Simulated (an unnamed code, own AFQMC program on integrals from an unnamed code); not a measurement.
# H₂S (singlet): AFQMC on the coupled-cluster ladder as a free ligand, def2-TZVP

Aim: compute H₂S (singlet) with auxiliary-field quantum Monte Carlo on the same integrals as coupled cluster, and set the energies side by side.

Program: unnamed code, Gaussian basis, and an in-house AFQMC program on its integrals; all values are calculated. Level of theory: def2-TZVP, frozen cores. These are calculated values, not measurements.

To be run: PBE (unrestricted); CCSD(T) on RHF; r2SCAN (unrestricted); PBE0 (unrestricted); B3LYP (unrestricted); CCSDT(Q) on RHF; wB97M-V (unrestricted); B2PLYP (unrestricted); CCSDTQ on RHF; Phaseless AFQMC, CISD trial on RHF; Phaseless AFQMC, single-determinant trial on RHF; Free-projection AFQMC, CISD trial on RHF; UHF.

## 1. The system

The geometry is a PBE0/def2-SVP stationary point (not a proven minimum).

3 atoms, charge 0, spin multiplicity 1.

Atoms are counted from 1 here; the program's logs count them from 0.

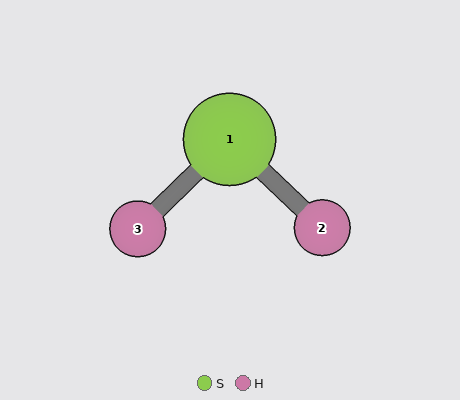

The geometry (sulfur green, hydrogen pink); atoms are numbered from 1 in the order of the file.

Geometry (Å):

```mol
H2S
  3D, bonds by distance, orders not assigned

  3  2  0  0  0  0  0  0  0  0999 V2000
    0.0527    1.3355   -0.2252 S   0  0
   -0.9412    1.9018    0.4900 H   0  0
   -0.5822    1.5749   -1.3912 H   0  0
  1  2  8  0
  1  3  8  0
M  END
```

## 2. PBE (unrestricted)

in.yaml reads:

```yaml
crystal:
  periodic: [false, false, false]
  atoms:
    - {symbol: S, position_ang: [0.052667, 1.335492, -0.225221]}
    - {symbol: H, position_ang: [-0.941186, 1.901757, 0.489963]}
    - {symbol: H, position_ang: [-0.582180, 1.574851, -1.391242]}
basis:
  gaussian: {orbitals: def2-TZVP}
magnetization: {spin_polarized: true, initial_magnetization: 0}
hamiltonian: {xc: {name: PBE}}
output: {orbitals: {seedname: orbitals}}
```

Launch:

```sh
dft run in.yaml --threads 1 --pin off --events-out ev --progress --plain --max-ram 5120MiB --backend cpu
```

Standard output:

```text
Functional definition: PBE
  name "PBE"
  cite "Perdew, Burke & Ernzerhof, Phys. Rev. Lett. 77, 3865 (1996) doi:10.1103/PhysRevLett.77.3865"
  parent pbe
  parameter kappa = 0.804
  parameter beta = 0.06672455060314922
  exchange = pbe_x(kappa = kappa, mu = beta*pi^2/3)
  correlation = pbe_c(beta = beta)
349 factors; their error is unknown
mean field evaluation 1: about -10862.7797 eV, gradient 1.1e1 eV
mean field evaluation 2: about -10862.7791 eV, gradient 1.3e1 eV
mean field evaluation 4: about -10863.5131 eV, gradient 5.1e-1 eV
mean field evaluation 8: about -10863.5098 eV, gradient 7.6e-4 eV
mean field -10863.50977754 eV, -399.2266207732 hartree, gradient 8.7e-6 eV, S^2 0.000000; 0 other end points of the search recorded, 0 dependent functions left out
reference -10863.50979970 eV, -399.2266215874 hartree; 9, 9 occupied and 40, 40 virtual orbitals, 349 factors
Total energy: -10863.50979970 eV, -399.2266215874 hartree
```

Run time: 0.46 s. Hardware: 1 thread of AMD EPYC 7R13 (Zen 3), shared host; peak memory 1.8 GiB.

From the report: ⟨S²⟩ of the determinant 0.000 (pure singlet: 0.00).

## 3. CCSD(T) on RHF

in.yaml: that of step 2 with these lines changed.

```diff
@@ -8,4 +8,3 @@
   gaussian: {orbitals: def2-TZVP}
-magnetization: {spin_polarized: true, initial_magnetization: 0}
-hamiltonian: {xc: {name: PBE}}
-output: {orbitals: {seedname: orbitals}}
+magnetization: {spin_polarized: false}
+correlation: {method: ccsd_t, electrons: outside_noble_gas, hamiltonian_folder: ham}
```

Launch:

```sh
dft run in.yaml --threads 1 --pin off --events-out ev --progress --plain --max-ram 15360MiB --backend cuda --devices 0, --max-vram 18GiB
```

Standard output, cut to the lines that bear on the results:

```text
Functional definition: HF
  name "HF"
  cite "Fock, Z. Phys. 61, 126 (1930) doi:10.1007/BF01340294"
  parent pbe
[...]
317 factors; integrals over basis functions are off by at most 1.1e-3 eV
[...]
mean field -10849.34847385 eV, -398.7062024614 hartree, gradient 5.6e-6 eV, S^2 0.000000; 0 other end points of the search recorded, 0 dependent functions left out
5 core orbitals not correlated: weight in the atoms' cores, before any rotation towards them, 1.000 or more for the frozen orbitals, at most 0.000 for the correlated occupied ones
reference -10849.34847385 eV, -398.7062024614 hartree; 4, 4 occupied and 40, 40 virtual orbitals, 317 factors
second order -4.94337163 eV of doubles, -0.00000000 eV of singles
cycle   1  -5.46066980 eV  change   -5.2e-1 eV  update   5.0e-2
[...]
cycle   8  -5.64311812 eV  change    6.3e-6 eV  update   4.5e-6
perturbative correction -0.20212059 eV, -0.0074277948 hartree
Total energy: -10855.19371257 eV, -398.9210110222 hartree
```

It took 1.2 s on 1 × NVIDIA H100 80GB HBM3 with 1 thread of AMD EPYC 7R13 (Zen 3), shared host; peak host memory 1.8 GiB.

From the report: correlation -5.8452 eV; T1 0.010; largest double amplitude 0.05.

This run also writes the integrals to the folder ham.

## 4. r2SCAN (unrestricted)

in.yaml: that of step 3 with these lines changed.

```diff
@@ -8,3 +8,3 @@
   gaussian: {orbitals: def2-TZVP}
-magnetization: {spin_polarized: false}
-correlation: {method: ccsd_t, electrons: outside_noble_gas, hamiltonian_folder: ham}
+magnetization: {spin_polarized: true, initial_magnetization: 0}
+hamiltonian: {xc: {name: r2SCAN}}
```

Launch:

```sh
dft run in.yaml --threads 1 --pin off --events-out ev --progress --plain --max-ram 5120MiB --backend cpu
```

Standard output:

```text
Functional definition: r2SCAN
  name "r2SCAN"
  cite "Furness, Kaplan, Ning, Perdew & Sun, J. Phys. Chem. Lett. 11, 8208 (2020) doi:10.1021/acs.jpclett.0c02405"
  cite "Furness, Kaplan, Ning, Perdew & Sun, J. Phys. Chem. Lett. 11, 9248 (2020) doi:10.1021/acs.jpclett.0c03077"
  parent r2scan
  parameter k0 = 0.174
  parameter k1 = 0.065
  parameter a1 = 4.9479
  exchange = r2scan_x(k0 = k0, k1 = k1, a1 = a1)
  correlation = r2scan_c
349 factors; their error is unknown
mean field evaluation 1: about -10866.9518 eV, gradient 9.9e0 eV
mean field evaluation 2: about -10867.0886 eV, gradient 9.6e0 eV
mean field evaluation 4: about -10867.4910 eV, gradient 3.5e-1 eV
mean field evaluation 8: about -10867.4854 eV, gradient 5.8e-4 eV
mean field -10867.48535748 eV, -399.3727206412 hartree, gradient 9.0e-6 eV, S^2 0.000000; 0 other end points of the search recorded, 0 dependent functions left out
reference -10867.48536511 eV, -399.3727209216 hartree; 9, 9 occupied and 40, 40 virtual orbitals, 349 factors
Total energy: -10867.48536511 eV, -399.3727209216 hartree
```

Wall time 0.94 s (1 thread of AMD EPYC 7R13 (Zen 3), shared host); peak memory 1.8 GiB.

From the report: ⟨S²⟩ of the determinant 0.000 (pure singlet: 0.00).

## 5. PBE0 (unrestricted)

in.yaml: that of step 4 with these lines changed.

```diff
@@ -9,2 +9,3 @@
 magnetization: {spin_polarized: true, initial_magnetization: 0}
-hamiltonian: {xc: {name: r2SCAN}}
+hamiltonian: {xc: {name: PBE0}}
+output: {orbitals: {seedname: orbitals}}
```

Same command.

Standard output:

```text
Functional definition: PBE0
  name "PBE0"
  cite "Adamo & Barone, J. Chem. Phys. 110, 6158 (1999) doi:10.1063/1.478522"
  cite "Perdew, Burke & Ernzerhof, Phys. Rev. Lett. 77, 3865 (1996) doi:10.1103/PhysRevLett.77.3865"
  parent pbe
  parameter a = 0.25
  parameter kappa = 0.804
  parameter beta = 0.06672455060314922
  exchange = (1 - a)*pbe_x(kappa = kappa, mu = beta*pi^2/3) + a*exact_x
  correlation = pbe_c(beta = beta)
359 factors; their error is unknown
mean field evaluation 1: about -10864.0315 eV, gradient 8.4e0 eV
mean field evaluation 2: about -10864.1797 eV, gradient 7.7e0 eV
mean field evaluation 4: about -10864.4249 eV, gradient 1.9e-1 eV
mean field evaluation 8: about -10864.4489 eV, gradient 5.8e-4 eV
mean field -10864.44889124 eV, -399.2611325650 hartree, gradient 3.5e-5 eV, S^2 0.000000; 0 other end points of the search recorded, 0 dependent functions left out
reference -10864.44890779 eV, -399.2611331734 hartree; 9, 9 occupied and 40, 40 virtual orbitals, 359 factors
Total energy: -10864.44890779 eV, -399.2611331734 hartree
```

It took 0.49 s on 1 thread of AMD EPYC 7R13 (Zen 3), shared host; peak memory 1.8 GiB.

From the report: ⟨S²⟩ of the determinant 0.000 (pure singlet: 0.00).

## 6. B3LYP (unrestricted)

in.yaml: that of step 5 with these lines changed.

```diff
@@ -9,3 +9,2 @@
 magnetization: {spin_polarized: true, initial_magnetization: 0}
-hamiltonian: {xc: {name: PBE0}}
-output: {orbitals: {seedname: orbitals}}
+hamiltonian: {xc: {name: B3LYP}}
```

Launched as before.

Standard output:

```text
Functional definition: B3LYP
  name "B3LYP"
  cite "Stephens, Devlin, Chabalowski & Frisch, J. Phys. Chem. 98, 11623 (1994) doi:10.1021/j100096a001"
  cite "Becke, Phys. Rev. A 38, 3098 (1988) doi:10.1103/PhysRevA.38.3098"
  cite "Lee, Yang & Parr, Phys. Rev. B 37, 785 (1988) doi:10.1103/PhysRevB.37.785"
  cite "Vosko, Wilk & Nusair, Can. J. Phys. 58, 1200 (1980) doi:10.1139/p80-159"
  parameter a0 = 0.2
  parameter ax = 0.72
  parameter ac = 0.81
  exchange = (1 - a0 - ax)*slater_x + ax*b88_x + a0*exact_x
  correlation = (1 - ac)*vwn_rpa_c + ac*lyp_c
359 factors; their error is unknown
mean field evaluation 1: about -10868.3957 eV, gradient 9.5e0 eV
mean field evaluation 2: about -10868.5102 eV, gradient 9.5e0 eV
mean field evaluation 4: about -10868.8974 eV, gradient 2.4e-1 eV
mean field evaluation 8: about -10868.9161 eV, gradient 5.5e-4 eV
mean field -10868.91605742 eV, -399.4252978942 hartree, gradient 4.6e-5 eV, S^2 0.000000; 0 other end points of the search recorded, 0 dependent functions left out
reference -10868.91621446 eV, -399.4253036653 hartree; 9, 9 occupied and 40, 40 virtual orbitals, 359 factors
Total energy: -10868.91621446 eV, -399.4253036653 hartree
```

Run time: 0.48 s. Hardware: 1 thread of AMD EPYC 7R13 (Zen 3), shared host; peak memory 1.8 GiB.

From the report: ⟨S²⟩ of the determinant 0.000 (pure singlet: 0.00).

## 7. CCSDT(Q) on RHF

in.yaml: that of step 6 with these lines changed.

```diff
@@ -8,3 +8,3 @@
   gaussian: {orbitals: def2-TZVP}
-magnetization: {spin_polarized: true, initial_magnetization: 0}
-hamiltonian: {xc: {name: B3LYP}}
+magnetization: {spin_polarized: false}
+correlation: {method: ccsdt_q, electrons: outside_noble_gas}
```

Launch:

```sh
dft run in.yaml --threads 1 --pin off --events-out ev --progress --plain --max-ram 15360MiB --backend cuda --devices 0, --max-vram 18GiB
```

Standard output, cut to the lines that bear on the results:

```text
Functional definition: HF
  name "HF"
  cite "Fock, Z. Phys. 61, 126 (1930) doi:10.1007/BF01340294"
  parent pbe
[...]
628 factors; integrals over basis functions are off by at most 2.2e-7 eV
[...]
mean field -10849.34847446 eV, -398.7062024838 hartree, gradient 5.8e-6 eV, S^2 0.000000; 0 other end points of the search recorded, 0 dependent functions left out
5 core orbitals not correlated: weight in the atoms' cores, before any rotation towards them, 1.000 or more for the frozen orbitals, at most 0.000 for the correlated occupied ones
reference -10849.34847446 eV, -398.7062024838 hartree; 4, 4 occupied and 40, 40 virtual orbitals, 628 factors
second order -4.94340558 eV of doubles, -0.00000000 eV of singles
cycle   1  -5.46067028 eV  change   -5.2e-1 eV  update   6.1e-2
[...]
cycle  12  -5.86454365 eV  change   -7.6e-7 eV  update   1.6e-7
perturbative correction -0.00863492 eV, -0.0003173274 hartree
Total energy: -10855.22165302 eV, -398.9220378150 hartree
```

Run time: 1.4 s. Hardware: 1 × NVIDIA H100 80GB HBM3 with 1 thread of AMD EPYC 7R13 (Zen 3), shared host; peak host memory 1.8 GiB.

From the report: correlation -5.8732 eV; T1 0.009; largest double amplitude 0.05.

## 8. wB97M-V (unrestricted)

in.yaml: that of step 7 with these lines changed.

```diff
@@ -8,3 +8,4 @@
   gaussian: {orbitals: def2-TZVP}
-magnetization: {spin_polarized: false}
-correlation: {method: ccsdt_q, electrons: outside_noble_gas}
+magnetization: {spin_polarized: true, initial_magnetization: 0}
+hamiltonian: {xc: {name: wB97M-V}}
+output: {orbitals: {seedname: orbitals}}
```

Launch:

```sh
dft run in.yaml --threads 1 --pin off --events-out ev --progress --plain --max-ram 5120MiB --backend cpu
```

Standard output, cut to the lines that bear on the results:

```text
Functional definition: wB97M-V
  name "wB97M-V"
  cite "Mardirossian & Head-Gordon, J. Chem. Phys. 144, 214110 (2016) doi:10.1063/1.4952647"
  cite "Becke, J. Chem. Phys. 107, 8554 (1997) doi:10.1063/1.475007"
  cite "Vydrov & Van Voorhis, J. Chem. Phys. 133, 244103 (2010) doi:10.1063/1.3521275"
  # Of w^i u^j: cxij and so on, Table III.
[...]
  gx(w, u) = 1 - cx + cx01*u + cx10*w
  gss(w, u) = css00 + css04*u^4 + css10*w + css20*w^2 + css43*w^4*u^3
  gos(w, u) = cos00 + cos10*w + (cos20 + cos21*u)*w^2 + (cos60 + cos61*u)*w^6
[...]
      + integral(e_c_pw_mod_opposite_spin*gos(b97_w_opposite, b97_u_opposite)) + vv10(b, c)
352 factors; their error is unknown
87 factors; integrals over basis functions are off by at most 1.3e-5 eV
[...]
mean field -10867.46571416 eV, -399.3719987627 hartree, gradient 6.8e-5 eV, S^2 0.000000; 0 other end points of the search recorded, 0 dependent functions left out
reference -10867.46574221 eV, -399.3719997934 hartree; 9, 9 occupied and 40, 40 virtual orbitals, 352 factors
Total energy: -10867.46574221 eV, -399.3719997934 hartree
```

Wall time 1.5 s (1 thread of AMD EPYC 7R13 (Zen 3), shared host); peak memory 1.8 GiB.

From the report: ⟨S²⟩ of the determinant 0.000 (pure singlet: 0.00).

## 9. B2PLYP (unrestricted)

in.yaml: that of step 8 with these lines changed.

```diff
@@ -9,3 +9,3 @@
 magnetization: {spin_polarized: true, initial_magnetization: 0}
-hamiltonian: {xc: {name: wB97M-V}}
-output: {orbitals: {seedname: orbitals}}
+hamiltonian: {xc: {name: B2PLYP}}
+correlation: {electrons: outside_noble_gas}
```

Same command.

Standard output, cut to the lines that bear on the results:

```text
Functional definition: B2PLYP
  name "B2PLYP"
  cite "Grimme, J. Chem. Phys. 124, 034108 (2006) doi:10.1063/1.2148954"
  cite "Becke, Phys. Rev. A 38, 3098 (1988) doi:10.1103/PhysRevA.38.3098"
  cite "Lee, Yang & Parr, Phys. Rev. B 37, 785 (1988) doi:10.1103/PhysRevB.37.785"
[...]
317 factors; integrals over basis functions are off by at most 1.1e-3 eV
[...]
mean field -10863.06123100 eV, -399.2101369920 hartree, gradient 7.7e-7 eV, S^2 0.000000; 0 other end points of the search recorded, 0 dependent functions left out
5 core orbitals not correlated: weight in the atoms' cores, before any rotation towards them, 1.000 or more for the frozen orbitals, at most 0.000 for the correlated occupied ones
reference -10863.06133021 eV, -399.2101406378 hartree; 4, 4 occupied and 40, 40 virtual orbitals, 317 factors
second order -6.07979664 eV of doubles, -0.00000000 eV of singles
Total energy: -10864.70287530 eV, -399.2704663072 hartree
```

It took 0.76 s on 1 thread of AMD EPYC 7R13 (Zen 3), shared host; peak memory 1.8 GiB.

From the report: ⟨S²⟩ of the determinant 0.000 (pure singlet: 0.00).

(Continued in part 2 of 2.)
